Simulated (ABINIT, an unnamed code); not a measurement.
# A GW chain in ABINIT: TaNbAg2O6 (P4/mmm)

How does a plane-wave GW calculation on TaNbAg2O6 (P4/mmm) run from the first input to the gap?

Method: LDA and many-body steps on it, plane waves, in ABINIT 10.8.3.

**1. The structure**

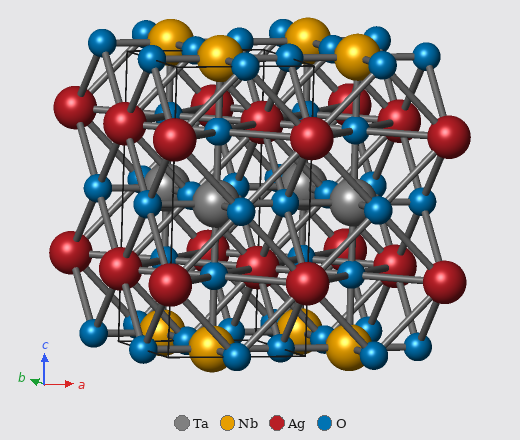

Start, viewed slightly off an axis; tantalum grey, niobium orange, silver red, oxygen blue. 2×2×1 cells are drawn. Some periodic images of atoms are drawn too.

Structure file:

```cif
data_structure
_symmetry_space_group_name_H-M 'P 1'
_symmetry_Int_Tables_number 1
_cell_length_a 4.0086
_cell_length_b 4.0086
_cell_length_c 8.0222
_cell_angle_alpha 90.000
_cell_angle_beta 90.000
_cell_angle_gamma 90.000
_cell_volume 128.91
loop_
_atom_site_label
_atom_site_type_symbol
_atom_site_fract_x
_atom_site_fract_y
_atom_site_fract_z
_atom_site_occupancy
Ta1 Ta 0.50000 0.50000 0.50000 1
Nb2 Nb 0.50000 0.50000 0.00000 1
Ag3 Ag 0.00000 0.00000 0.75000 1
Ag4 Ag 0.00000 0.00000 0.25000 1
O5 O 0.50000 0.00000 0.00000 1
O6 O 0.50000 0.00000 0.50000 1
O7 O 0.50000 0.50000 0.74852 1
O8 O 0.50000 0.50000 0.25148 1
O9 O 0.00000 0.50000 0.00000 1
O10 O 0.00000 0.50000 0.50000 1
```

The cell and positions are those that the Materials Project relaxed with its own functionals (PBE, PBE+U or r2SCAN), kept fixed. Spin-orbit coupling is left out unless a step names it.

**2. Ground state**

This step: ABINIT 10.8.3; DFT, LDA, plane waves, norm-conserving pseudopotentials.

The ground-state density comes first.

Input file run.abi:

```
acell 3*1.0 Angstrom
rprim 
  4.008597000000 0.000000000000 0.000000000000
  0.000000000000 4.008597000000 0.000000000000
  0.000000000000 0.000000000000 8.022233000000
ntypat 4
znucl 73 41 47 8
natom 10
typat 1 2 3 3 4 4 4 4 4 4
xred 
  0.500000000000 0.500000000000 0.500000000000
  0.500000000000 0.500000000000 0.000000000000
  0.000000000000 0.000000000000 0.750000000000
  0.000000000000 0.000000000000 0.250000000000
  0.500000000000 0.000000000000 0.000000000000
  0.500000000000 0.000000000000 0.500000000000
  0.500000000000 0.500000000000 0.748523000000
  0.500000000000 0.500000000000 0.251477000000
  0.000000000000 0.500000000000 0.000000000000
  0.000000000000 0.500000000000 0.500000000000
pp_dirpath "pseudos"
pseudos "Ta.upf, Nb.upf, Ag.upf, O.upf"
ecut 39
ngkpt 6 6 4
nshiftk 1
shiftk 0 0 0
kptopt 1
chksymbreak 0
nband 59
occopt 1
tolvrs 1e-10
nstep 60
prtwf 0
optforces 0
optstress 0
indata_prefix "in"
outdata_prefix "out"
tmpdata_prefix "tmp"
```

On the command line:

```sh
> OMP_NUM_THREADS=1 mpirun -n 4 abinit run.abi > log
```

Numbers of over 12 decimals in the logs are rounded to 6 here.

Output:

```text
.Version 10.8.3 of ABINIT. v10.8.2 released Aug 2026.

 Symmetries : space group P4/m m m (#123); Bravais tP (primitive tetrag.)
================================================================================
 Values of the parameters that define the memory need of the present run
     intxc =       0    ionmov =       0      iscf =       7    lmnmax =       8
     lnmax =       8     mgfft =      90  mpssoang =       4    mqgrid =    4262
     natom =      10  nloc_mem =       1    nspden =       1   nspinor =       1
    nsppol =       1      nsym =      16    n1xccc =    2501    ntypat =       4
    occopt =       1   xclevel =       1
-    mband =          59        mffmem =           1         mkmem =           8
       mpw =       10161          nfft =      182250          nkpt =          30
================================================================================
  Rough estimation (10% accuracy) of disk space for files :
================================================================================

--------------------------------------------------------------------------------
------------- Echo of variables that govern the present computation ------------
--------------------------------------------------------------------------------
 -outvars: echo values of preprocessed input variables --------
            acell      1.8897261259E+00  1.8897261259E+00  1.8897261259E+00 Bohr

      chksymbreak           0
             ecut      3.90000000E+01 Hartree
-          fftalg         312

              ixc       -1012
              kpt      0.00000000E+00  0.00000000E+00  0.00000000E+00
                       1.66666667E-01  0.00000000E+00  0.00000000E+00
                       3.33333333E-01  0.00000000E+00  0.00000000E+00
                       5.00000000E-01  0.00000000E+00  0.00000000E+00
                       1.66666667E-01  1.66666667E-01  0.00000000E+00
                       3.33333333E-01  1.66666667E-01  0.00000000E+00
                       5.00000000E-01  1.66666667E-01  0.00000000E+00
                       3.33333333E-01  3.33333333E-01  0.00000000E+00
                       5.00000000E-01  3.33333333E-01  0.00000000E+00
   [... 19 further rows ...]
                       5.00000000E-01  3.33333333E-01  5.00000000E-01
                       5.00000000E-01  5.00000000E-01  5.00000000E-01
         kptrlatt        6    0    0      0    6    0      0    0    4
          kptrlen      4.54509029E+01
P           mkmem           8
            natom          10
            nband          59
            ngfft          45      45      90
             nkpt          30
            nstep          60
             nsym          16
           ntypat           4
              occ      2.000000  2.000000  2.000000  2.000000  2.000000  2.000000
                       2.000000  2.000000  2.000000  2.000000  2.000000  2.000000
                       2.000000  2.000000  2.000000  2.000000  2.000000  2.000000
                       2.000000  2.000000  2.000000  2.000000  2.000000  2.000000
                       2.000000  2.000000  2.000000  2.000000  2.000000  2.000000
                       2.000000  2.000000  2.000000  2.000000  2.000000  2.000000
                       2.000000  2.000000  2.000000  2.000000  2.000000  2.000000
                       2.000000  2.000000  2.000000  2.000000  2.000000  2.000000
                       2.000000  2.000000  0.000000  0.000000  0.000000  0.000000
                       0.000000  0.000000  0.000000  0.000000  0.000000
        optforces           0
        optstress           0
            prtwf           0
            rprim      4.0085970000E+00  0.0000000000E+00  0.0000000000E+00
[...]
spgroup         123

           tolvrs      1.00000000E-10

             xred      5.0000000000E-01  5.0000000000E-01  5.0000000000E-01
[...]
znucl       73.00000   41.00000   47.00000    8.00000

================================================================================

 chkinp: Checking input parameters for consistency.

================================================================================
== DATASET  1 ==================================================================
-   mpi_nproc: 4, omp_nthreads: 1 (-1 if OMP is not activated)

--- !DatasetInfo
iteration_state: {dtset: 1, }
dimensions: {natom: 10, nkpt: 30, mband: 59, nsppol: 1, nspinor: 1, nspden: 1, mpw: 10161, }
cutoff_energies: {ecut:  39.0, pawecutdg:  -1.0, }
electrons: {nelect:   1.00000000E+02, charge:   0.00000000E+00, occopt:   1.00000000E+00, tsmear:   1.00000000E-02, }

 Real(R)+Recip(G) space primitive vectors, cartesian coordinates (Bohr,Bohr^-1):
 R(1)=  7.5751505  0.0000000  0.0000000  G(1)=  0.1320106  0.0000000  0.0000000
 R(2)=  0.0000000  7.5751505  0.0000000  G(2)=  0.0000000  0.1320106  0.0000000
 R(3)=  0.0000000  0.0000000 15.1598233  G(3)=  0.0000000  0.0000000  0.0659638
 Unit cell volume ucvol=  8.6991470E+02 bohr^3
 Angles (23,13,12)=  9.00000000E+01  9.00000000E+01  9.00000000E+01 degrees

 getcut: wavevector=  0.0000  0.0000  0.0000  ngfft=  45  45  90
         ecut(hartree)=     39.000   => boxcut(ratio)=   2.06616

--- Pseudopotential description ------------------------------------------------
- Ta Generated using ONCVPSP code by D. R. Hamann
[...]
1.30426741E+04                                ecore*ucvol(ha*bohr**3)
--------------------------------------------------------------------------------

_setup2: Arith. and geom. avg. npw (full set) are   10120.076   10120.064

================================================================================

--- !BeginCycle
iteration_state: {dtset: 1, }
solver: {iscf: 7, nstep: 60, nline: 4, wfoptalg: 0, }
tolerances: {tolvrs: 1.00E-10, }

     iter   Etot(hartree)      deltaE(h)  residm     vres2
 ETOT  1  -533.92033460957    -5.339E+02 1.952E-01 8.732E+03
 ETOT  2  -530.80620708631     3.114E+00 1.127E-01 2.104E+04
 ETOT  3  -536.38163894490    -5.575E+00 4.382E-02 1.861E+03
 ETOT  4  -536.63572757215    -2.541E-01 2.302E-02 7.709E+02
 ETOT  5  -536.65986627271    -2.414E-02 6.964E-03 4.833E+02
 ETOT  6  -536.73196935960    -7.210E-02 2.169E-02 2.807E+01
 ETOT  7  -536.73519251338    -3.223E-03 1.095E-02 1.348E+01
 ETOT  8  -536.73701602529    -1.824E-03 7.811E-03 3.486E+00
 ETOT  9  -536.73759108289    -5.751E-04 2.690E-03 2.015E-01
 ETOT 10  -536.73761442257    -2.334E-05 1.826E-03 2.962E-02
[...]
ETOT 14  -536.73761821758    -2.655E-10 1.271E-03 3.222E-07
 ETOT 15  -536.73761821761    -2.717E-11 2.296E-03 4.092E-08
 ETOT 16  -536.73761821759     1.819E-11 6.708E-04 3.021E-09
 ETOT 17  -536.73761821761    -2.012E-11 7.489E-04 1.029E-10
 ETOT 18  -536.73761821761     6.253E-12 2.653E-04 5.572E-12

 At SCF step   18       vres2   =  5.57E-12 < tolvrs=  1.00E-10 =>converged.

--- !ResultsGS
iteration_state: {dtset: 1, }
comment   : Summary of ground state results
lattice_vectors:
- [  7.5751505,   0.0000000,   0.0000000, ]
- [  0.0000000,   7.5751505,   0.0000000, ]
- [  0.0000000,   0.0000000,  15.1598233, ]
lattice_lengths: [   7.57515,    7.57515,   15.15982, ]
lattice_angles: [ 90.000,  90.000,  90.000, ] # degrees, (23, 13, 12)
lattice_volume:   8.6991470E+02
convergence: {deltae:  6.253E-12, res2:  5.572E-12, residm:  2.653E-04, diffor:  0.000E+00, }
etotal    :  -5.36737618E+02
entropy   :   0.00000000E+00
fermie    :   2.14337168E-01
cartesian_stress_tensor: null
pressure_GPa: null
xred      :
- [  5.0000E-01,   5.0000E-01,   5.0000E-01, Ta]
- [  5.0000E-01,   5.0000E-01,   0.0000E+00, Nb]
- [  0.0000E+00,   0.0000E+00,   7.5000E-01, Ag]
- [  0.0000E+00,   0.0000E+00,   2.5000E-01, Ag]
- [  5.0000E-01,   0.0000E+00,   0.0000E+00,  O]
- [  5.0000E-01,   0.0000E+00,   5.0000E-01,  O]
- [  5.0000E-01,   5.0000E-01,   7.4852E-01,  O]
- [  5.0000E-01,   5.0000E-01,   2.5148E-01,  O]
- [  0.0000E+00,   5.0000E-01,   0.0000E+00,  O]
- [  0.0000E+00,   5.0000E-01,   5.0000E-01,  O]
cartesian_forces: null
force_length_stats: {min: null, max: null, mean: null, }

 Integrated electronic density in atomic spheres:
 ------------------------------------------------
 Atom  Sphere_radius  Integrated_density
[...]
================================================================================

 ----iterations are completed or convergence reached----

 Mean square residual over all n,k,spin=   68.143E-08; max=  26.533E-05
 reduced coordinates (array xred) for   10 atoms
[...]
0.500000000000      0.500000000000      0.748523000000
       0.500000000000      0.500000000000      0.251477000000
       0.000000000000      0.500000000000      0.000000000000
       0.000000000000      0.500000000000      0.500000000000
 rms dE/dt=  0.0000E+00; max dE/dt=  0.0000E+00; dE/dt below (all hartree)
    1       0.000000000000      0.000000000000      0.000000000000
    2       0.000000000000      0.000000000000      0.000000000000
    3       0.000000000000      0.000000000000      0.000000000000
    4       0.000000000000      0.000000000000      0.000000000000
    5       0.000000000000      0.000000000000      0.000000000000
    6       0.000000000000      0.000000000000      0.000000000000
    7       0.000000000000      0.000000000000      0.000000000000
    8       0.000000000000      0.000000000000      0.000000000000
    9       0.000000000000      0.000000000000      0.000000000000
   10       0.000000000000      0.000000000000      0.000000000000

 cartesian coordinates (angstrom) at end:
[...]
6      2.004298     0.000000     4.011116
    7      2.004298     2.004298     6.004826
    8      2.004298     2.004298     2.017407
    9      0.000000     2.004298     0.000000
   10      0.000000     2.004298     4.011116
 length scales=  1.889726125908  1.889726125908  1.889726125908 bohr
              =  1.000000000000  1.000000000000  1.000000000000 angstroms
 prteigrs : about to open file out_EIG
 Fermi (or HOMO) energy (hartree) =   0.21434   Average Vxc (hartree)=  -0.44363
 Eigenvalues (hartree) for nkpt=  30  k points:
 kpt#   1, nband= 59, wtk=  0.00694, kpt=  0.0000  0.0000  0.0000 (reduced coord)
  -3.05092   -3.05091   -2.27972   -1.81100   -1.71329   -1.71325   -1.71324   -1.71324
  -1.71324   -1.71324   -1.04972   -1.04771   -1.04771   -0.93535   -0.93373   -0.93373
  -0.42747   -0.41380   -0.39956   -0.39937   -0.39847   -0.36747    0.00852    0.09390
   0.09736    0.09736    0.09956    0.09956    0.10383    0.10443    0.10443    0.10960
   0.15250    0.15254    0.15546    0.15546    0.15549    0.15842    0.15842    0.15978
   0.16360    0.16428    0.16445    0.16445    0.17331    0.17331    0.17339    0.20501
   0.20737    0.20737    0.26406    0.26963    0.27746    0.27746    0.28999    0.37041
   0.37041    0.38618    0.40062
 prteigrs : prtvol=0 or 1, do not print more k-points.

--- !EnergyTerms
iteration_state     : {dtset: 1, }
comment             : Components of total free energy in Hartree
kinetic             :  2.07053119220196E+02
hartree             :  1.23168254782239E+02
xc                  : -9.82064809404407E+01
Ewald energy        : -3.66317199243441E+02
psp_core            :  1.49930494876049E+01
local_psp           : -4.09065936849998E+02
non_local_psp       : -8.36242467376678E+00
total_energy        : -5.36737618217606E+02
total_energy_eV     : -1.46053746420672E+04
band_energy         : -5.04136783506630E+01

== END DATASET(S) ==============================================================
================================================================================

 -outvars: echo values of variables after computation  --------
           etotal     -5.3673761822E+02
            nband          59
             nkpt          30
          spgroup         123
 [... the other variables as echoed above ...]

 Calculation completed.
```

Elapsed: 12 min, on 4 MPI ranks of Arm Neoverse N1, shared host; peak memory 0.7 GiB; 48 min of CPU time.

This step gave:

| Item | Value |
| --- | --- |
| total energy | -14605.3746 eV |
| gap | 1.353 eV |
| k of the valence top | 0.5, 0, 0 |
| k of the conduction bottom | 0, 0, 0 |
| least direct gap | 1.543 eV |

The gap is indirect, with the least direct gap 0.19 eV higher.

(Part 1 of 3 ends here.)

[Paths, hosts, dates, memory and timing lines, banners, echoed tables and standing remarks are left out of the program output.]

[Logs are printed without paths, hosts, clocks, repeated set-up lines and the standing remarks that a program may print on its own settings, such as how far it seeks lower states.]

[Runs of the session that timed out or met a known fault of the program may be left out.]

[Hosts, paths, dates, database ids (printed as entryN), source tags and the programs' standing remarks are cut or masked in the printed files.]

[G0W0 gaps are taken among the corrected bands and points alone; a level outside them can change the order at an edge.]

[Where the unnamed code stands beside ABINIT at settings called matched, ABINIT's density can come from a denser mesh and the files from another edition; pairs whose starting gaps differed by over 0.03 eV were left out, so agreement reads better than it is.]
